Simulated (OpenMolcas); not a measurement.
## Multiconfigurational calculation for Co⁴⁺

System: Co⁴⁺, among 6 point charges of −1.5 e at 1.6 Å, octahedron (Oh), whose field is part of the energies.
Method: state-averaged SS-CASPT2, IPEA shift 0.25, imaginary shift 0.1 hartree, closed shells 3s 3p correlated, active space 5 electrons in the shell 3d, basis ANO-RCC-VDZP, DKH2 scalar Hamiltonian, spin-orbit coupling by RASSI with atomic mean-field integrals (OpenMolcas).

## Input file
```
&GATEWAY
Coord
1

Co 0.0 0.0 0.0
Basis=ANO-RCC-VDZP
Group=XYZ
NoMove
AngMom=0.0 0.0 0.0
AMFI
XField
3 Angstrom 0
1.600000 0.000000 0.000000 -1.500000
0.000000 1.600000 0.000000 -1.500000
0.000000 0.000000 1.600000 -1.500000
&SEWARD
&RASSCF
FileOrb=start.orb
Symmetry=1
Spin=6
nActEl=5 0 0
Inactive=3 6
Ras2=5 0
CIRoot=1 1 1
SDav=1
CIMx=300
Iter=120 100
PrWF=0.3
OrbListing=Nothing
MaxOrb=0
>>> COPY $Project.JobIph JOB001
&RASSCF
FileOrb=start.orb
Symmetry=1
Spin=4
nActEl=5 0 0
Inactive=3 6
Ras2=5 0
CIRoot=24 24 1
SDav=24
CIMx=300
Iter=120 100
PrWF=0.3
OrbListing=Nothing
MaxOrb=0
>>> COPY $Project.JobIph JOB002
&RASSCF
FileOrb=start.orb
Symmetry=1
Spin=2
nActEl=5 0 0
Inactive=3 6
Ras2=5 0
CIRoot=75 75 1
SDav=75
CIMx=300
Iter=120 100
PrWF=0.3
OrbListing=Nothing
MaxOrb=0
>>> COPY $Project.JobIph JOB003
&RASSI
NrOfJobIphs=3 1 24 75
1
1 2 3 4 5 6 7 8 9 10 11 12 13 14 15 16 17 18 19 20 21 22 23 24
1 2 3 4 5 6 7 8 9 10 11 12 13 14 15 16 17 18 19 20 21 22 23 24 25 26 27
28 29 30 31 32 33 34 35 36 37 38 39 40 41 42 43 44 45 46 47 48 49 50 51
52 53 54 55 56 57 58 59 60 61 62 63 64 65 66 67 68 69 70 71 72 73 74 75
IphNames
JOB001
JOB002
JOB003
EJob
SpinOrbit
DIPRint=1.0
SOCoupling=1000.0
Subsets=2
Property=9
'ANGMOM' 1 'ANGMOM' 2 'ANGMOM' 3 'MLTPL  1' 1 'MLTPL  1' 2 'MLTPL  1' 3
'AMFI' 1 'AMFI' 2 'AMFI' 3
SOProperty=3
'ANGMOM' 1 'ANGMOM' 2 'ANGMOM' 3
>>> COPY JOB001 $Project.JobIph
&CASPT2
Multistate=1 1
Frozen=2 3
IPEA=0.25
Imaginary=0.1
MaxIter=60
WThr=0.0 0.3 0.05
PrWF=0.5
NoMix
>>> COPY JOB002 $Project.JobIph
&CASPT2
Multistate=24 1 2 3 4 5 6 7 8 9 10 11 12 13 14 15 16 17 18 19 20 21 22
23 24
NoMult
Frozen=2 3
IPEA=0.25
Imaginary=0.1
MaxIter=60
WThr=0.0 0.3 0.05
PrWF=0.5
NoMix
>>> COPY JOB003 $Project.JobIph
&CASPT2
Multistate=75 1 2 3 4 5 6 7 8 9 10 11 12 13 14 15 16 17 18 19 20 21 22
23 24 25 26 27 28 29 30 31 32 33 34 35 36 37 38 39 40 41 42 43 44 45 46
47 48 49 50 51 52 53 54 55 56 57 58 59 60 61 62 63 64 65 66 67 68 69 70
71 72 73 74 75
NoMult
Frozen=2 3
IPEA=0.25
Imaginary=0.1
MaxIter=60
WThr=0.0 0.3 0.05
PrWF=0.5
NoMix
```

The file start.orb holds starting orbitals from an earlier step. A driver script formed the levels outside the program, from RASSI's spin-orbit matrix and the CASPT2 energies (for multi-state variants, the effective Hamiltonian), averaged over the components of each term or state. The log and the time are those of the CASPT2 step.

Run as:
```bash
OMP_NUM_THREADS=1 MOLCAS_MEM=1689 MOLCAS_PROJECT=a pymolcas a.inp > a.log  # once for each step of the input, in one work folder
```

## Output (extracts)
```
--- CASPT2 ---
Orbital specifications:
      -----------------------

      Symmetry species                           1   2
                                                ag  au
      Frozen orbitals                            2   3
      Inactive orbitals                          1   3
      Active orbitals                            5   0
      Secondary orbitals                         7  13
      Deleted orbitals                           0   0
      Number of basis functions                 15  19
Type of calculation                        SS-CASPT2
      Fock operator                              state-specific
      IPEA shift                                 0.25
      Real shift                                 0.00
      Imaginary shift                            0.10
      The input orbitals will be transformed to quasi-canonical
Reference energy:       -1399.9463442832
      E2 (Non-variational):      -0.2501892381
      Shift correction:          -0.0000483128
      E2 (Variational):          -0.2502375509
      Total energy:           -1400.1965818340
      Residual norm:              0.0000005453
      Reference weight:           0.96827
      Contributions to the CASPT2 correlation energy
      Active & Virtual Only:         -0.0460507115
      One Inactive Excited:          -0.1318911388
      Two Inactive Excited:          -0.0722473877
::    CASPT2 Root  1     Total energy:  -1400.19658183
--- CASPT2 ---
Orbital specifications:
      -----------------------

      Symmetry species                           1   2
                                                ag  au
      Frozen orbitals                            2   3
      Inactive orbitals                          1   3
      Active orbitals                            5   0
      Secondary orbitals                         7  13
      Deleted orbitals                           0   0
      Number of basis functions                 15  19
Type of calculation                        SS-CASPT2
      Fock operator                              state-specific
      IPEA shift                                 0.25
      Real shift                                 0.00
      Imaginary shift                            0.10
      The input orbitals will be transformed to quasi-canonical
Reference energy:       -1399.7635106425
      E2 (Non-variational):      -0.2606842041
      Shift correction:          -0.0000554426
      E2 (Variational):          -0.2607396467
      Total energy:           -1400.0242502892
      Residual norm:              0.0000008185
      Reference weight:           0.96640
      Contributions to the CASPT2 correlation energy
      Active & Virtual Only:         -0.0502485003
      One Inactive Excited:          -0.1359794503
      Two Inactive Excited:          -0.0744562534
Reference energy:       -1399.7635106425
      E2 (Non-variational):      -0.2610239059
      Shift correction:          -0.0000551386
      E2 (Variational):          -0.2610790445
      Total energy:           -1400.0245896870
      Residual norm:              0.0000007732
      Reference weight:           0.96630
      Contributions to the CASPT2 correlation energy
      Active & Virtual Only:         -0.0503484198
      One Inactive Excited:          -0.1361432155
      Two Inactive Excited:          -0.0745322706
::    CASPT2 Root  1     Total energy:  -1400.02425029
::    CASPT2 Root  2     Total energy:  -1400.02458969
::    CASPT2 Root  3     Total energy:  -1400.02418024
::    CASPT2 Root  4     Total energy:  -1400.01714165
::    CASPT2 Root  5     Total energy:  -1400.01714796
::    CASPT2 Root  6     Total energy:  -1400.01710452
::    CASPT2 Root  7     Total energy:  -1400.01466945
::    CASPT2 Root  8     Total energy:  -1400.01458280
::    CASPT2 Root  9     Total energy:  -1400.01340780
::    CASPT2 Root 10     Total energy:  -1399.98181180
::    CASPT2 Root 11     Total energy:  -1399.98199337
::    CASPT2 Root 12     Total energy:  -1399.98063379
::    CASPT2 Root 13     Total energy:  -1399.98252933
::    CASPT2 Root 14     Total energy:  -1399.98251127
::    CASPT2 Root 15     Total energy:  -1399.98245528
::    CASPT2 Root 16     Total energy:  -1399.97807739
::    CASPT2 Root 17     Total energy:  -1399.97796519
::    CASPT2 Root 18     Total energy:  -1399.90103520
::    CASPT2 Root 19     Total energy:  -1399.90105735
::    CASPT2 Root 20     Total energy:  -1399.90105571
::    CASPT2 Root 21     Total energy:  -1399.89587800
::    CASPT2 Root 22     Total energy:  -1399.89240497
::    CASPT2 Root 23     Total energy:  -1399.89228677
::    CASPT2 Root 24     Total energy:  -1399.89228677
--- CASPT2 ---
Orbital specifications:
      -----------------------

      Symmetry species                           1   2
                                                ag  au
      Frozen orbitals                            2   3
      Inactive orbitals                          1   3
      Active orbitals                            5   0
      Secondary orbitals                         7  13
      Deleted orbitals                           0   0
      Number of basis functions                 15  19
Type of calculation                        SS-CASPT2
      Fock operator                              state-specific
      IPEA shift                                 0.25
      Real shift                                 0.00
      Imaginary shift                            0.10
      The input orbitals will be transformed to quasi-canonical
Reference energy:       -1399.6851571867
      E2 (Non-variational):      -0.2597680231
      Shift correction:          -0.0000552544
      E2 (Variational):          -0.2598232774
      Total energy:           -1399.9449804641
      Residual norm:              0.0000000986
      Reference weight:           0.96660
      Contributions to the CASPT2 correlation energy
      Active & Virtual Only:         -0.0486867993
      One Inactive Excited:          -0.1428218175
      Two Inactive Excited:          -0.0682594062
Reference energy:       -1399.6851571867
      E2 (Non-variational):      -0.2597530028
      Shift correction:          -0.0000552452
      E2 (Variational):          -0.2598082480
      Total energy:           -1399.9449654347
      Residual norm:              0.0000000986
      Reference weight:           0.96660
      Contributions to the CASPT2 correlation energy
      Active & Virtual Only:         -0.0486814352
      One Inactive Excited:          -0.1428138224
      Two Inactive Excited:          -0.0682577452
::    CASPT2 Root  1     Total energy:  -1399.94498046
::    CASPT2 Root  2     Total energy:  -1399.94496543
::    CASPT2 Root  3     Total energy:  -1399.94487562
::    CASPT2 Root  4     Total energy:  -1399.94094989
::    CASPT2 Root  5     Total energy:  -1399.93792598
::    CASPT2 Root  6     Total energy:  -1399.93790632
::    CASPT2 Root  7     Total energy:  -1399.93728922
::    CASPT2 Root  8     Total energy:  -1399.93736904
::    CASPT2 Root  9     Total energy:  -1399.93650285
::    CASPT2 Root 10     Total energy:  -1399.93650616
::    CASPT2 Root 11     Total energy:  -1399.93352266
::    CASPT2 Root 12     Total energy:  -1399.93349287
::    CASPT2 Root 13     Total energy:  -1399.93006753
::    CASPT2 Root 14     Total energy:  -1399.92574966
::    CASPT2 Root 15     Total energy:  -1399.92564896
::    CASPT2 Root 16     Total energy:  -1399.92569916
::    CASPT2 Root 17     Total energy:  -1399.91931849
::    CASPT2 Root 18     Total energy:  -1399.91923313
::    CASPT2 Root 19     Total energy:  -1399.90959153
::    CASPT2 Root 20     Total energy:  -1399.90938332
::    CASPT2 Root 21     Total energy:  -1399.90959177
::    CASPT2 Root 22     Total energy:  -1399.89652932
::    CASPT2 Root 23     Total energy:  -1399.89814222
::    CASPT2 Root 24     Total energy:  -1399.89808045
::    CASPT2 Root 25     Total energy:  -1399.89807837
::    CASPT2 Root 26     Total energy:  -1399.88303450
::    CASPT2 Root 27     Total energy:  -1399.88291427
::    CASPT2 Root 28     Total energy:  -1399.88291372
::    CASPT2 Root 29     Total energy:  -1399.88022408
::    CASPT2 Root 30     Total energy:  -1399.88008403
```

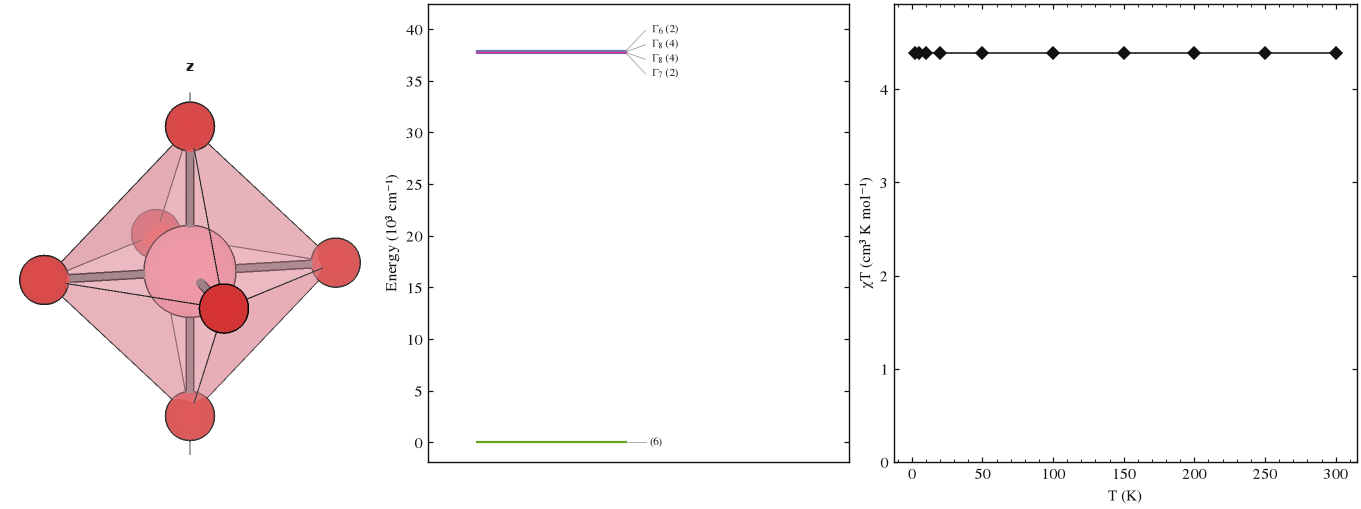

**Figure 1.** Co⁴⁺ (3d⁵) among 6 point charges of −1.5 e at 1.6 Å, arranged as: octahedron (Oh), with its levels and susceptibility. Labels give the representation in O, Td, D4 or D3 as the site allows (double group for half-integer spin) where it could be assigned and, in brackets, the degeneracy; spin-free states, where drawn, share the zero of the spin-orbit levels. Powder susceptibility by Van Vleck's formula. The ground level is 6-fold degenerate, 100 % from states of spin multiplicity 6. The next level lies at 37,700 cm⁻¹ (Γ₇). χT is 4.38 cm³ K mol⁻¹ at 2 K and 4.38 at 300 K, an effective moment of 5.92 μB.

## Summary

| quantity | value |
| --- | --- |
| outcome | converged; degenerate states are split by up to 298 cm⁻¹ |
| energy of the lowest spin-free term | −1400.19658 hartree |
| energy of the lowest spin-orbit level | −1400.19683 hartree |
| CASPT2 correlation energy | −0.2502 hartree |
| largest spread among components of a term | 298.4 cm⁻¹ |
| lowest reference weight | 0.958 |
| hardware | 1 thread of Arm Neoverse V2, 112 GiB of memory available, shared host |
| wall time | 5 s |

## Remarks

The components of ⁴T1, which symmetry makes degenerate, are split by 298 cm⁻¹ in CASPT2, and those of 5 more by over 50 cm⁻¹. This is an artefact; the levels of such states rest on averages and are uncertain by about as much. Limits: point charges lack covalency, field too small at true ligand charges; small active space favours high spin, ground spin may be wrong.
